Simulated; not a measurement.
**Single-point calculation of Li₃Ag₂Ge₃**

System: Li₃Ag₂Ge₃ (P4₂/nnm, 16 atoms in the cell).
Method: DFT PBEsol, scalar-relativistic, plane waves, PAW, no spin polarisation.

The structure derives from an entry of the Crystallography Open Database. Figures and captions count atoms from 1; the log counts them from 0 in places.

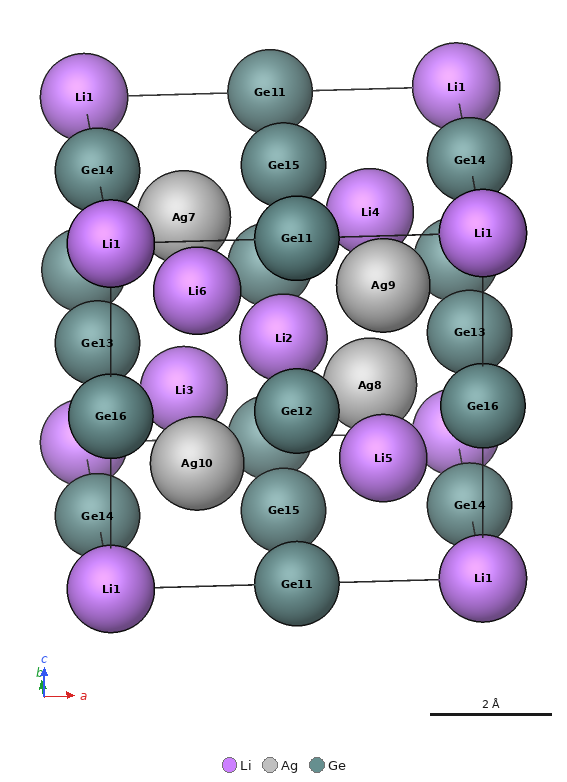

Fig. 1: The structure as given in the input (spheres-only view of the cell of the calculation, seen at an oblique angle; atoms are numbered from 1 in the order of the input).

The input
```yaml
crystal:
  lattice:
    - [6.169, 0.0, 0.0]
    - [0.0, 6.169, 0.0]
    - [0.0, 0.0, 6.213]
  atoms:
    - { symbol: Li, position: [0.0, 0.0, 0.0] }
    - { symbol: Li, position: [0.5, 0.5, 0.5] }
    - { symbol: Li, position: [0.25, 0.75, 0.25] }
    - { symbol: Li, position: [0.75, 0.75, 0.75] }
    - { symbol: Li, position: [0.75, 0.25, 0.25] }
    - { symbol: Li, position: [0.25, 0.25, 0.75] }
    - { symbol: Ag, position: [0.25, 0.75, 0.75] }
    - { symbol: Ag, position: [0.75, 0.75, 0.25] }
    - { symbol: Ag, position: [0.75, 0.25, 0.75] }
    - { symbol: Ag, position: [0.25, 0.25, 0.25] }
    - { symbol: Ge, position: [0.5, 0.0, 0.0] }
    - { symbol: Ge, position: [0.5, 0.0, 0.5] }
    - { symbol: Ge, position: [0.0, 0.5, 0.5] }
    - { symbol: Ge, position: [0.0, 0.5, 0.0] }
    - { symbol: Ge, position: [0.5, 0.5, 0.0] }
    - { symbol: Ge, position: [0.0, 0.0, 0.5] }
basis:
  ecutwfc: 420
kpoints:
  mp_grid: { grid: [4, 4, 4] }
hamiltonian:
  xc: pbesol
scf:
  occupations: { method: gaussian, width: 0.1 }
output:
  forces: true
  stress: true
  eigenvalues: true
```

Launch command:
```bash
dft run input.yaml --threads 4 --pin off --max-ram 9216MiB --backend cpu --events-out ev --progress --plain --runs-dir out
```

What the program printed
```
Engine: dft, x86_64-unknown-linux-gnu
Pseudopotentials: kind: paw
Pseudopotential: Li, paw, valence charge 3, recommended cutoff 420 eV (normal), Li.paw
Pseudopotential: Ag, paw, valence charge 19, recommended cutoff 420 eV (normal), Ag.paw
Pseudopotential: Ge, paw, valence charge 14, recommended cutoff 420 eV (normal), Ge.paw
Functional definition: PBEsol
  exchange = pbesol_x
  correlation = pbesol_c
Crystal: 16 atoms, lattice volume = 236.445 Å³
Basis set: ecut = 420 eV, 4641 PW (Γ), exchange–correlation on 90×90×90 points (8 copies of the dense FFT grid, shifted against one another)
Bands: 107, of which v1, the nominal top of the filled ones, is band 89 counted from 1 (88 counted from 0)
Symmetry: 16 space group operations
Space group: P42/nnm (ITA 134), of the structure as read, at distance tolerance 6.2e-5 Å
k-points: 18 of 64
Non-local potential: Li, projectors of the file, l = 0: 3, l = 1: 2, l = 2: 1
Non-local potential: Ag, projectors of the file, l = 0: 3, l = 1: 2, l = 2: 2, l = 3: 1
Non-local potential: Ge, projectors of the file, l = 0: 2, l = 1: 2, l = 2: 3, l = 3: 1
PAW form: soft (Blöchl's): semilocal exchange-correlation on the pseudo side does not see the compensation charge
PAW frozen core: Ag, regenerated for the run's functional, and the local potential with it (the file was generated under x = pbe(κ = 0.804, μ = 0.2195149727645171), c = pbe(β = 0.06672455060314922))
PAW frozen core: Ge, regenerated for the run's functional, and the local potential with it (the file was generated under x = pbe(κ = 0.804, μ = 0.2195149727645171), c = pbe(β = 0.06672455060314922))
PAW one-centre angular grid: Li, 110 points (default); XC on 64 Gauss nodes
PAW one-centre angular grid: Ag, 590 points (default); XC on 64 Gauss nodes
PAW one-centre angular grid: Ge, 590 points (default); XC on 64 Gauss nodes
Initial density: superposition of atomic densities (neutral atoms: chi_scale 0, normalization atom), corrected by the library's trained network
Initial wavefunctions: pseudopotential atomic-orbital guess
Functional: x = pbesol(κ = 0.804, μ = 0.12345679012345678), c = pbesol(β = 0.046)
SCF iter   1: F=—  HF=-56830.553489 eV  |F-HF|=—  |Δ(HF+E_count)|=         —  Δρ=8.69e-3  dr2=1.72e-1  ethr=1.77e-3  ⟨swp⟩=5.6  Hψ=6317  notcnv=0  defer=35
preconditioner: auto → Kerker (q_TF=auto, 2.602 Å⁻¹)  [metal: Δε(μ)=0.023 eV  Ē_g=17.338 eV  σ=0.100 eV  W_gap=0.13  n_scr=80 (ndim 8)  ℏωp=28.0 eV  f_vac=0.000  D(μ)=10.69/eV (n_scr^D=80)]
SCF iter   2: F=—  HF=-56830.509953 eV  |F-HF|=—  |Δ(HF+E_count)|=   4.35e-2  Δρ=2.26e-3  dr2=8.24e-3  ethr=9.65e-5  ⟨swp⟩=2.0  Hψ=2778  notcnv=0  defer=39
SCF iter   3: F=—  HF=-56830.508001 eV  |F-HF|=—  |Δ(HF+E_count)|=   1.95e-3  Δρ=1.16e-3  dr2=2.18e-3  ethr=4.63e-6  ⟨swp⟩=2.1  Hψ=2630  notcnv=0  defer=39
SCF iter   4: F=—  HF=-56830.507571 eV  |F-HF|=—  |Δ(HF+E_count)|=   4.30e-4  Δρ=1.95e-4  dr2=1.23e-4  ethr=1.22e-6  ⟨swp⟩=2.0  Hψ=2404  notcnv=0  defer=39
SCF iter   5: F=—  HF=-56830.507552 eV  |F-HF|=—  |Δ(HF+E_count)|=   1.93e-5  Δρ=5.28e-5  dr2=1.05e-5  ethr=6.90e-8  ⟨swp⟩=2.0  Hψ=2410  notcnv=0  defer=39
SCF iter   6: F=—  HF=-56830.507465 eV  |F-HF|=—  |Δ(HF+E_count)|=   8.71e-5  Δρ=2.30e-5  dr2=2.01e-6  ethr=5.89e-9  ⟨swp⟩=2.0  Hψ=3020  notcnv=0  defer=39
SCF iter   7: F=—  HF=-56830.507464 eV  |F-HF|=—  |Δ(HF+E_count)|=   1.14e-6  Δρ=1.08e-5  dr2=5.96e-7  ethr=1.13e-9  ⟨swp⟩=2.0  Hψ=2945  notcnv=0  defer=39
SCF iter   8: F=-56830.507463 eV  HF=-56830.507463 eV  |F-HF|=5.90e-8  |Δ(HF+E_count)|=   2.38e-7  Δρ=4.88e-6  dr2=8.41e-8  ethr=5.62e-11  ⟨swp⟩=7.5  Hψ=8639  notcnv=0
SCF 1 converged in 8 iterations: F = -56830.507463 eV  dr2 = 8.41e-8
  greatest PAW one-centre occupation: 1.001 electrons in one spin orbital (limit 2), on the Ag atom at site 9 (counted from 0), in its partial waves of l = 0
SCF converged after 8 iterations
Free energy (F): -56830.507463 eV
Harris-Foulkes:  -56830.507463 eV  (|F-HF|=5.90e-8)
Internal energy: -56830.452526 eV  (E = F + TS)
E sigma→0 (E₀):  -56830.479995 eV
Entropy (-TS):   -0.054937 eV (-3.434 meV/atom)
Fermi energy:    11.914121 eV
--- Per-component energies (eV) ---
  E_band       = -2431.220128
  E_kinetic    = 2920.170629
  E_local      = -25656.133422  (includes V_loc(G=0)·N_el)
  E_nonlocal   = 2635.648651
  E_hartree    = 11328.178214
  E_xc         = -1259.582078
  E_vxc        = -1423.213929  (∫ρ·V_xc dr)
  E_paw        = -27313.245505  (= ΣΔE_a)
  E_vpaw       = -3564.030471  (= ΣTr[D̂ρ^β])
  E_aug_tail   = 0.003048  (compensation charges beyond the density's cutoff)
  E_ewald      = -19492.290637
  E_core_change = 6.798574  (= ΣΔE_core)
  E_smearing   = -0.054937  (= −TS)
  E_closure    = 0.000000  (closes the sum)
  Σ components = -56830.507463   (vs F -56830.507463, Δ=0.00e0)
--- Forces (eV/Å), atoms counted from 1 ---
  atom   1  Li     0.00000000     0.00000000     0.00000000
  atom   2  Li     0.00000000     0.00000000    -0.00000000
  atom   3  Li     0.00000000    -0.00000000     0.00000000
  atom   4  Li     0.00000000     0.00000000    -0.00000000
  atom   5  Li     0.00000000     0.00000000     0.00000000
  atom   6  Li     0.00000000     0.00000000     0.00000000
  atom   7  Ag     0.00000000    -0.00000000     0.00000000
  atom   8  Ag     0.00000000     0.00000000     0.00000000
  atom   9  Ag     0.00000000     0.00000000     0.00000000
  atom  10  Ag     0.00000000     0.00000000     0.00000000
  atom  11  Ge     0.00000000     0.00000000    -0.00000000
  atom  12  Ge    -0.00000000     0.00000000     0.00000000
  atom  13  Ge     0.00000000     0.00000000     0.00000000
  atom  14  Ge    -0.00000000     0.00000000    -0.00000000
  atom  15  Ge     0.00000000     0.00000000     0.00000000
  atom  16  Ge    -0.00000000     0.00000000     0.00000000
  max |Σ_I F_I| component: 3.47e-18 eV/Å
--- Stress (GPa, compression-positive) ---
        5.319487       0.000000       0.000000
        0.000000       5.319487       0.000000
        0.000000       0.000000       5.584136
  P = ⅓ Tr σ = 5.4077 GPa (54.077 kbar)
--- Band table (eV; the first three rows and the last of 18) ---
  k-point 0: bands = ["-81.3012", "-81.3012", "-81.3012", "-81.3012", "-44.8083", "-44.8079", "-44.8079", "-44.8078", "-44.8051", "-44.8048", "-44.8046", "-44.8046", "-44.7572", "-44.7567", "-44.7567", "-44.7567", "-34.1932", "-34.1852", "-34.1424", "-34.1424", "-34.1424", "-34.1352", "-12.9456", "-12.9391", "-12.9301", "-12.9271", "-12.9138", "-12.9010", "-12.9010", "-12.8973", "-12.8973", "-12.8814", "-12.8788", "-12.8688", "-12.8688", "-12.8672", "-12.8672", "-12.8469", "-12.8404", "-12.8396", "-12.8389", "-12.8371", "-12.8371", "-12.8365", "-12.8347", "-12.8347", "-12.8337", "-12.8261", "-12.8091", "-12.8064", "-12.7980", "-12.7960", "0.1214", "1.9943", "2.0592", "3.1670", "3.1900", "4.8620", "4.9042", "4.9042", "4.9140", "5.5482", "5.5565", "5.5565", "6.0118", "6.0699", "6.0791", "6.0791", "6.2451", "6.2510", "6.2519", "6.2623", "6.2623", "6.3814", "6.3820", "6.3820", "7.3230", "7.3467", "7.3467", "7.6381", "7.6381", "7.6703", "8.5800", "8.5874", "9.0597", "9.0821", "9.0821", "12.5593", "13.0038", "13.0038", "13.0677", "13.7691", "14.0360", "14.0360", "14.0810", "14.1591", "14.1708", "14.1708", "14.8432", "15.0037", "15.0037", "17.1457", "17.2607", "17.2607", "19.5725", "19.6634", "19.6967"]
  k-point 1: bands = ["-81.3012", "-81.3012", "-81.3012", "-81.3012", "-44.8083", "-44.8079", "-44.8079", "-44.8079", "-44.8051", "-44.8048", "-44.8046", "-44.8046", "-44.7571", "-44.7568", "-44.7567", "-44.7567", "-34.1921", "-34.1865", "-34.1424", "-34.1424", "-34.1412", "-34.1362", "-12.9437", "-12.9394", "-12.9297", "-12.9276", "-12.9065", "-12.8996", "-12.8996", "-12.8968", "-12.8968", "-12.8818", "-12.8741", "-12.8687", "-12.8687", "-12.8668", "-12.8668", "-12.8445", "-12.8398", "-12.8395", "-12.8392", "-12.8390", "-12.8381", "-12.8381", "-12.8370", "-12.8363", "-12.8363", "-12.8287", "-12.8089", "-12.8061", "-12.8021", "-12.7995", "0.3149", "1.5903", "2.1931", "2.9704", "3.2839", "4.0893", "5.0501", "5.0501", "5.5436", "5.6122", "5.6122", "5.8937", "5.8937", "5.9488", "6.0310", "6.1525", "6.1533", "6.1533", "6.1653", "6.2684", "6.2823", "6.2823", "6.3503", "6.3647", "6.9798", "7.1282", "7.1282", "7.8184", "7.9311", "8.0926", "8.0926", "9.2973", "9.2973", "9.6701", "9.9054", "11.6400", "11.6400", "11.8512", "12.9439", "13.9363", "14.0363", "14.3851", "14.5782", "14.5782", "14.6746", "14.9408", "15.0540", "15.0540", "16.1612", "16.1612", "16.7710", "16.7710", "17.8658", "18.2664", "19.0052"]
  k-point 2: bands = ["-81.3012", "-81.3012", "-81.3012", "-81.3012", "-44.8081", "-44.8081", "-44.8079", "-44.8079", "-44.8049", "-44.8049", "-44.8046", "-44.8046", "-44.7569", "-44.7569", "-44.7567", "-44.7567", "-34.1895", "-34.1895", "-34.1424", "-34.1424", "-34.1386", "-34.1386", "-12.9409", "-12.9409", "-12.9286", "-12.9286", "-12.8978", "-12.8978", "-12.8965", "-12.8965", "-12.8919", "-12.8919", "-12.8684", "-12.8684", "-12.8663", "-12.8663", "-12.8558", "-12.8558", "-12.8393", "-12.8393", "-12.8388", "-12.8388", "-12.8386", "-12.8386", "-12.8384", "-12.8384", "-12.8369", "-12.8369", "-12.8074", "-12.8074", "-12.8042", "-12.8042", "0.8606", "0.8606", "2.5508", "2.5508", "3.5729", "3.5729", "5.4264", "5.4264", "5.4422", "5.4422", "5.7348", "5.7348", "5.9168", "5.9168", "5.9778", "5.9778", "6.0920", "6.0920", "6.2388", "6.2388", "6.3046", "6.3046", "6.4420", "6.4420", "6.9352", "6.9352", "7.0265", "7.0265", "8.4163", "8.4163", "9.4529", "9.4529", "9.9608", "9.9608", "10.3523", "10.3523", "11.5076", "11.5076", "12.1808", "12.1808", "14.0173", "14.0173", "15.4514", "15.4514", "15.7402", "15.7402", "15.8439", "15.8439", "16.1760", "16.1760", "16.1866", "16.1866", "17.4061", "17.4061", "18.4772"]
  k-point 17: bands = ["-81.3012", "-81.3012", "-81.3012", "-81.3012", "-44.8083", "-44.8079", "-44.8079", "-44.8078", "-44.8050", "-44.8050", "-44.8046", "-44.8046", "-44.7572", "-44.7567", "-44.7567", "-44.7567", "-34.1926", "-34.1857", "-34.1425", "-34.1425", "-34.1425", "-34.1350", "-12.9264", "-12.9232", "-12.9141", "-12.9135", "-12.8918", "-12.8907", "-12.8881", "-12.8879", "-12.8787", "-12.8787", "-12.8782", "-12.8782", "-12.8764", "-12.8764", "-12.8730", "-12.8730", "-12.8459", "-12.8453", "-12.8424", "-12.8424", "-12.8408", "-12.8398", "-12.8392", "-12.8392", "-12.8371", "-12.8370", "-12.8110", "-12.8110", "-12.8104", "-12.8104", "1.6238", "1.6497", "1.6497", "2.4704", "2.4992", "2.4992", "5.4506", "5.4506", "5.4579", "5.5659", "5.5808", "5.6730", "5.8235", "5.8241", "5.8241", "6.2388", "6.2451", "6.2811", "6.2811", "6.2934", "6.3093", "6.3113", "6.3113", "6.5280", "6.7111", "6.7153", "6.7153", "7.2800", "10.5772", "10.5772", "10.6114", "10.8911", "10.9533", "11.3977", "11.3977", "11.4386", "11.6888", "11.6888", "11.7175", "12.2471", "12.2471", "12.2730", "12.4382", "12.4900", "13.7112", "13.8001", "13.8001", "14.0998", "14.1940", "14.1940", "17.6821", "18.0623", "19.7036", "19.7601", "19.9018"]
```

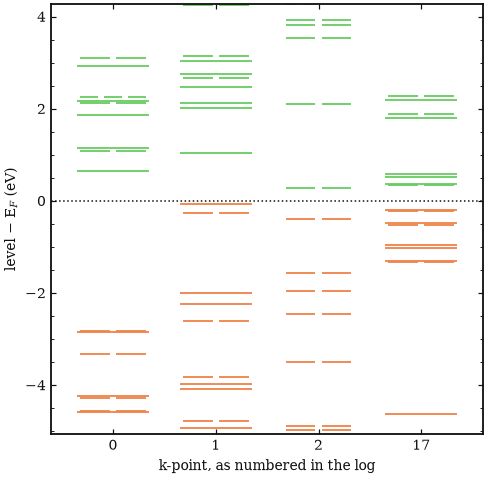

Fig. 2: Kohn–Sham levels near the Fermi level (dotted) at the few k-points that the log prints; levels within 0.02 eV of each other stand side by side. The system is metallic on the full mesh.

Summary

- outcome: converged
- space group (tolerance 0.01 Å): P4₂/nnm (134)
- electrons treated: 178
- free energy: −56830.5075 eV
- Fermi energy: 11.914 eV
- gap on the k-point mesh: none (metallic)
- pressure: 5.41 GPa
- largest force (length of the vector): under 0.001 eV/Å
- hardware: 4 threads of Intel Xeon @ 2.50GHz (Skylake/Cascade Lake), 189 GiB of memory available, shared host
- wall time: 16 s (CPU time 58 s)
- peak memory: 1.1 GiB

Remarks

The cell is under a pressure of 5.4 GPa at this level, so it is not at its equilibrium volume.
